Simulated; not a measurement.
# The substitutional impurity P_C in C (Fd-3m) at charge −1, part 2 of 2

Aim: the structure, spin and electronic states of P_C in C (Fd-3m) with charge −1. The model is a cell of 128 host atoms with 1 C taken out and 1 P put in.

Plane-wave PAW DFT, PBEsol; relaxation and single points of a defect supercell at fixed charge in a uniform background.

So far: The starting structure; Relaxation, PBEsol.

## 3. Single point

Level of this step: plane-wave PAW DFT, PBEsol; single point of a charged defect supercell on the structure relaxed with PBEsol; PAW set soft_1.

Defect states can disperse in a cell of this size, so the energy is taken again at a 2×2×2 shifted mesh, on the relaxed structure. This run also reports how far each state near the gap is spread, and the spin density at the nuclei.

The sampling is now a 2×2×2 shifted mesh.

qm1_M2.point/input.yaml reads:

```yaml
crystal:
  checkpoint: "../qm1_M2.relax.run"
  host: checkpoint
total_charge: -1
basis:
  ecutwfc: 420
  xc_grid: 2
hamiltonian:
  xc: pbesol
  pseudopotentials: { kind: paw, paw: { folder: soft_1 }, xc_functional: pbe }
kpoints:
  mp_grid: { grid: [2, 2, 2], shift: [0.5, 0.5, 0.5] }
magnetization:
  spin_polarized: true
  initial_magnetization: 2
  spin_locking: { lock_magnetization: hard }
scf:
  occupations: { method: fermi_dirac, width: 0.01 }
  max_iter: 60
output:
  forces: true
  eigenvalues: true
  charged_corrections:
    epsilon: 5.87
    static_epsilon: 5.87
    defect_position: [0.5, 0.5, 0.5]
  eigenstates: { localisation: true }
  populations: true
  efg: {}
checkpoint:
  read: "../qm1_M2.relax.run"
  write: "../qm1_M2.point.run"
  compress: false
  write_wavefunctions: false
  write_every: 100000
```

The run is started by

```bash
dft run input.yaml --threads 4 --pin off --max-ram 7536MiB --backend cpu --events-out ev --progress --plain --runs-dir out
```

Numbers of over 12 decimals in the logs are rounded to 6 here.

The log of the run:

```text
[...]
Warning: the atoms were moved onto the symmetric positions of the space group found under crystal.symmetry.tolerance 1.0e-5 (fractional; [...]
Warning: checkpoint.read: the run can stay near the saved state's solution: 66 site(s) moved relative to the saved geometry (max |Δs| = 4.440e-6 fractional); [...]
crystal.checkpoint: the structure is that of <dir>, a `relax` run, at its step 12: its result, under pbesol at a charge of -1 e; 128 atoms read, 0 with a starting moment; crystal.structure_sha256 for this input is
[...]
Crystal: 128 atoms, lattice volume = 718.100 Å³
Basis set: ecut = 420 eV, 14163 PW (Γ), exchange–correlation on 144×144×144 points (8 copies of the dense FFT grid, shifted against one another)
Bands: 386, of which v1, the nominal top of the filled ones, is band 257 counted from 1 (256 counted from 0)
Symmetry: 2 space group operations
[...]
k-points: 3 of 8 (time reversal used)
[...]
Starting moments: Σ|m| = 2 μB on 128 of 128 sites; this step starts from the density that it was given
[...]
iter 1 solved again at ethr=5.79e-5 eV; its pass at ethr=3.10e-3 eV (dr2=2.98e-1 eV) is discarded
[...]
SCF iter   9: F=-32042.342917 eV  HF=-32042.342917 eV  |F-HF|=4.00e-11  |Δ(HF+E_count)|=  3.06e-10  Δρ=9.38e-8 (↑9.38e-8 ↓6.69e-8)  dr2=1.25e-10  dr2_m=1.37e-11  M=2.000 μB ∫|m|=2.000 μB  ethr=1.00e-12  ⟨swp⟩=1.0  Hψ=5291  notcnv=0
SCF 1 converged in 9 iterations: F = -32042.342917 eV  dr2 = 1.25e-10
[...]
SCF converged after 9 iterations
Stability checked in part: among states of this total moment the steps that led to this state did not find it unstable. No probe was made; neither looks for a lower state of another moment (fixed_total_moment; see scf.lower_state_search)
an eigenvalue changed by more than its tolerance at an iteration that met the thresholds in force, so the SCF went on 1 time: the last check was not made
the last check of whether an eigenvalue changes by more than its tolerance under the output density was not made (no_room)
Magnetization: 2.0000 μB (258.0000 up, 256.0000 down)
Absolute magnetization: 2.0005 μB (∫|ρ↑−ρ↓|, with the PAW one-centre terms)
[...]
Per-site moments (μB) at R_I (Å): [(0.00316733, 0.632822), (0.00323985, 0.634309), (0.0034759, 0.633988), [... 125 left out ...]
Free energy (F): -32042.342917 eV
[...]
Internal energy: -32042.337687 eV  (E = F + TS)
E sigma→0 (E₀):  -32042.340302 eV
Entropy (-TS):   -0.005230 eV (-0.041 meV/atom)
Fermi energy:    17.836378 (↑ 17.951757, ↓ 15.592150) eV
[...]
--- Forces (eV/Å), atoms counted from 1 ---
  atom   1  C      0.18736212     0.02917896     0.02917896
  atom   2  C     -0.01249364    -0.04622130    -0.04622130
  [... 50 atoms left out ...]
  atom  53  C      0.19707514    -0.17948422    -0.17948422
  atom  54  C     -0.39055429     0.14380943     0.14380943
  [... 22 atoms left out ...]
  atom  77  C     -0.21612932     0.08919705    -0.08012267
  atom  78  C     -0.44544629    -0.10980554     0.03045177
  [... 5 atoms left out ...]
  atom  84  C     -0.44544629     0.03045177    -0.10980554
  atom  85  P      1.50927113     0.01258298     0.01258298
  atom  86  C     -0.17502372    -0.14632379    -0.14632379
  atom  87  C     -0.10555621     0.10142004    -0.11305920
  [... 5 atoms left out ...]
  atom  93  C     -0.10555621    -0.11305920     0.10142004
  [... 23 atoms left out ...]
  atom 117  C      0.10794987     0.21893732     0.21893732
  [... 11 atoms left out ...]
  max |Σ_I F_I| component: 2.53e-6 eV/Å
--- PAW observables at the nuclei: V_zz in 10²¹ V/m², potentials from the cell's mean, atoms counted from 1 ---
  [... 104 lines on atoms farther from the defect left out ...]
  atom  53  C  V_zz =    +0.252731   η = 0.9880   by run symmetry: allowed
            electrostatic potential = -419.327866 V   contact ρ = 860.168908 e/Å³   contact ρ_s (e/Å³): all electrons +0.258313, valence +0.259597
  atom  54  C  V_zz =    -0.948361   η = 0.0875   by run symmetry: allowed
[...]
atom  77  C  V_zz =    +0.361694   η = 0.6537   by run symmetry: allowed
[...]
atom  78  C  V_zz =    -0.929073   η = 0.1704   by run symmetry: allowed
[...]
atom  84  C  V_zz =    -0.929073   η = 0.1704   by run symmetry: allowed
[...]
atom  85  P  V_zz =    +0.547336   η = 0.8139   by run symmetry: allowed
[...]
atom  86  C  V_zz =    -0.981829   η = 0.0034   by run symmetry: allowed
[...]
atom  87  C  V_zz =    -0.289007   η = 0.9250   by run symmetry: allowed
[...]
atom  93  C  V_zz =    -0.289007   η = 0.9250   by run symmetry: allowed
[...]
atom 117  C  V_zz =    -0.244048   η = 0.8135   by run symmetry: allowed
[...]
--- Charged-cell corrections in eV (Makov–Payne, q = -1.000 e, ε = 5.870) ---
[...]
E_corr1          = +0.395605  (monopole, q²α_M/2εL)
[...]
--- Band table (eV; the first three rows and the last of 6) ---
[...]
[... further k-points left out ...]
--- Löwdin populations: 128 sites ---
  site symbol       q [e]    m [muB]
     0      C      3.9941     0.0076
     1      C      3.9954     0.0083
  [... 50 atoms left out ...]
    52      C      4.0005     0.0225
    53      C      4.2135     0.0442
  [... 22 atoms left out ...]
    76      C      3.9991     0.0247
    77      C      4.2124     0.0303
  [... 5 atoms left out ...]
    83      C      4.2124     0.0303
    84      P      3.7320     0.1975
    85      C      4.2167     0.0419
    86      C      3.9971     0.0163
  [... 5 atoms left out ...]
    92      C      3.9971     0.0163
  [... 23 atoms left out ...]
   116      C      3.9987     0.0175
  [... 11 atoms left out ...]
  spilling = 0.003770 (of n_electrons = 514.000000)
```

Wall time 3.8 min (4 threads of Arm Neoverse V2, shared host); peak memory 5.3 GiB; 15 min of CPU time.

In the SCF lines HF is the Harris–Foulkes energy and dr2 the Hartree energy of the density residual, in eV; the loop may stop once dr2 is under the threshold and the program's other checks hold. Hψ counts applications of the Hamiltonian.

Under PBEsol at a 2×2×2 shifted mesh the largest force component on this structure is 1.51 eV/Å, so it isn't at rest in these settings.

From eigenstates.tsv, first k-point; energies on the run's zero. The participation number counts the atoms that a state is spread over, of 128; bands count from 0.

```csv
spin,band,energy (eV),occupation,participation,largest share on,share
down,250,12.211,1.00,89.8,C86,0.03
down,251,12.419,1.00,125.8,C72,0.01
down,252,12.430,1.00,123.8,C54,0.01
down,253,12.956,1.00,126.4,C86,0.01
down,254,13.441,1.00,127.1,C127,0.01
down,255,13.451,1.00,127.0,C54,0.01
down,256,17.893,0.00,40.6,P85,0.12
down,257,17.914,0.00,45.4,P85,0.11
down,258,18.035,0.00,65.8,P85,0.08
down,259,18.159,0.00,121.4,C86,0.01
down,260,18.169,0.00,123.1,C86,0.01
up,253,12.935,1.00,126.5,C86,0.01
up,254,13.424,1.00,127.1,C127,0.01
up,255,13.434,1.00,127.0,C54,0.01
up,256,17.713,1.00,28.7,P85,0.15
up,257,17.744,1.00,31.3,P85,0.14
up,258,17.949,0.57,53.3,P85,0.09
up,259,18.125,0.00,121.2,C86,0.01
up,260,18.136,0.00,123.0,C86,0.01
up,261,18.184,0.00,120.6,C43,0.01
up,262,18.378,0.00,112.9,P85,0.02
up,263,18.389,0.00,113.7,P85,0.02
```

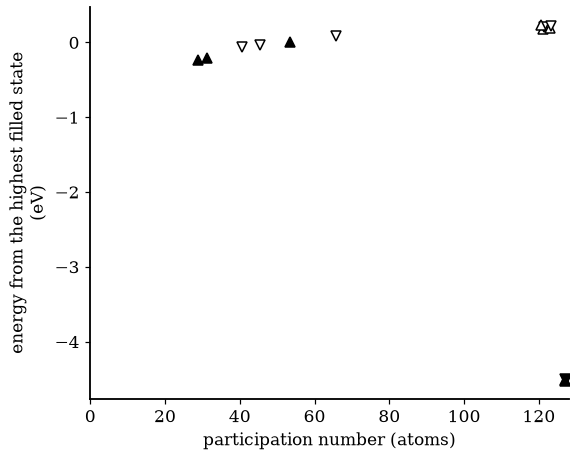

States next to the filling edge at the first k-point: energy against spread. Filled marks are occupied, open marks empty; triangles up and down are the spins.

Löwdin populations of the atoms near the centre, and their excess over far atoms of the same element, which can also hold differences between inequivalent host sites (the log counts sites from 0):

```csv
atom,distance from the centre (Å),electrons,excess
P85,0.06,3.732,-
C86,1.68,4.217,0.222
C54,1.70,4.214,0.219
C78,1.71,4.212,0.217
C84,1.71,4.212,0.217
C117,2.53,3.999,0.004
C87,2.54,3.997,0.002
C53,2.54,4.000,0.006
```

The largest moments in the atoms' spheres: P85 0.06, C54 0.02, C86 0.02, C84 0.01, C78 0.01, C91 0.01 μB.

Isotropic hyperfine couplings from the contact spin densities (Fermi contact term with core polarisation, no dipolar part), the largest:

```csv
atom,isotope,distance from the centre (Å),contact spin density (e/Å³),A (MHz)
P85,31P,0.06,0.519,69.6
C54,13C,1.70,0.462,38.5
C86,13C,1.68,0.446,37.1
C78,13C,1.71,0.371,30.9
C84,13C,1.71,0.371,30.9
C77,13C,2.55,0.304,25.4
C83,13C,2.55,0.304,25.4
C108,13C,2.94,0.295,24.6
C48,13C,2.96,0.284,23.6
C60,13C,2.96,0.284,23.6
```

From the caveats of place-levels on the PBEsol run of this state at a 2×2×2 shifted mesh, each cut to its opening words:

- charge −1 (2 μB): it parts from the run at its places by a charge that spreads by about 2.6 Å along one vector (1.4 Å or more is wide), by its potential at epsilon 5.87, taken [...]
- charge −1 (2 μB): its moments are held at its close (magnetization.spin_locking), by a field of 0.111 eV a Bohr magneton, and its energy and levels are of the state that this [...]

## 4. Results

| Quantity | Value |
| --- | --- |
| charge | −1 |
| total moment | 2.00 μB, locked in the input |
| energy over the lowest state of this charge, uncorrected | 0.07 eV |
| energy gained in the first finished relaxation of this state as set up | 10.32 eV, from the randomly displaced start |
| largest displacement from the ideal sites | 0.18 Å |
| neighbours of P85 | C 1.68, C 1.68, C 1.72, C 1.72, C 2.50, C 2.50, C 2.52, C 2.52, C 2.53, C 2.55 Å |
| move of P85 off its site | 0.06 Å |
| states at the filling edge | filled in part |

What this shows: At charge −1 the cell relaxes by 10.32 eV from its start (a figure that depends in part on that start) in its first finished relaxation; after the last one (PBEsol) atoms stand up to 0.18 Å from the ideal sites. place-levels (PBEsol) holds charge −1 at 0 μB (lowest) and 2 μB (0.06 eV over the lowest), and puts (0/−1) at 4.15 eV (with band filling) above the valence top, with a gap of 4.02 eV. Another run of this charge, with another spin or start, lies 0.07 eV lower under PBEsol at a 2×2×2 shifted mesh, a margin that sampling or further relaxation can turn. The energy fell by 10.319 eV from the randomly displaced start; against the sites as typed, C84 ends farthest off, by 0.18 Å, once the mean shift is taken out. Under PBEsol at a 2×2×2 shifted mesh, some levels at the filling edge are filled in part, under a smearing of 0.01 eV. Under PBEsol the spin or a carrier reads as spread out; as far as it is, those hyperfine couplings shrink as the cell grows and aren't those of a centre alone. What this leaves open: PBEsol makes the gap too small and tends to spread out bound carriers; force components of up to 1.51 eV/Å remain in a run at the final settings.

[Logs are printed without paths, hosts, clocks, repeated set-up lines and the standing remarks that a program may print on its own settings, such as how far it seeks lower states.]

[Hosts, paths, dates, database ids (printed as entryN), source tags and the programs' standing remarks are cut or masked in the printed files.]

[A defect's name tells the site on which it was built; relaxed atoms can leave that site.]

[For some hosts the program warned that the k-mesh of the response run may be too coarse for force constants and the static dielectric constant; such warnings are not shown here.]
